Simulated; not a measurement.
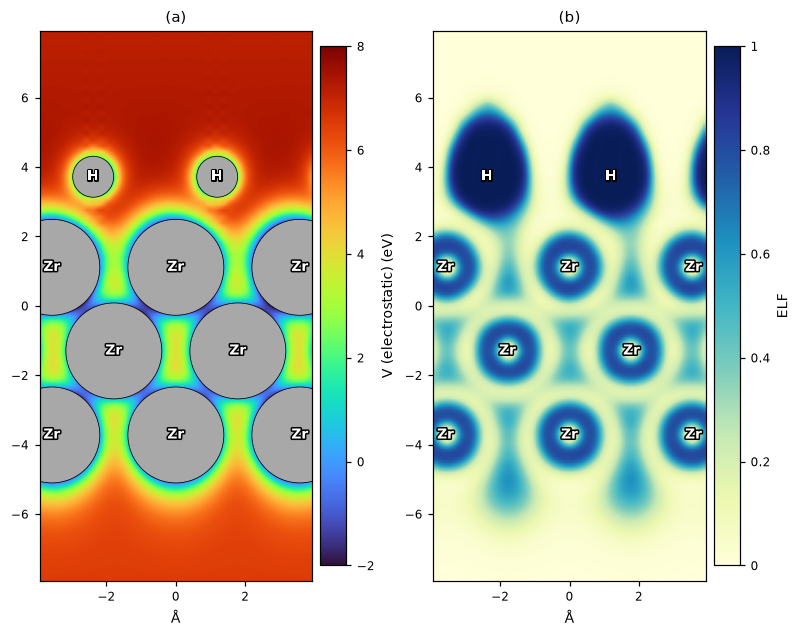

Zr₃H (slab). (a) electrostatic potential energy of an electron; (b) electron localisation function on the (11̄0) plane of the calculation cell, a cut from vacuum to vacuum. Grey discs cover the atomic cores in the potential map.

Not relaxed (largest force 1.9 eV/Å); computed without spin polarisation.

Method: DFT PBE, scalar-relativistic, plane waves, PAW.

Core electrons are frozen (PAW), and the valence fields are smoothed inside the atomic spheres.

```
Zr H
1.0
     3.09566    0.00000    0.00000
    -1.03189    2.91862    0.00000
     0.00000    0.00000   21.83219
Zr H
3 1
Direct
  0.50000 0.50000 0.18322
  0.00000 0.00000 0.29417
  0.50000 0.50000 0.40455
  0.83333 0.83333 0.52410
```

Q: What does the map show?

A: The plane passes through Zr and H nuclei. Zr–H (2.87 Å): the ELF climbs to about 1 towards the hydrogen. Zr–Zr (3.00 Å): the ELF is about 0.15 at the midpoint; no localised pair shows between them. The features right at Zr lie inside the PAW spheres, where the map follows smoothed inner orbitals and isn't to be read closely.

The PBE single point behind this (4 atoms in its input) took 11 s on one thread of Arm Neoverse V2, with a peak memory of 0.4 GiB. Command: `dft run input.yaml --threads 1 --pin off --max-ram 3072MiB --backend cpu --events-out ev --progress --plain --runs-dir out`. The host was shared, and the program was a development build.
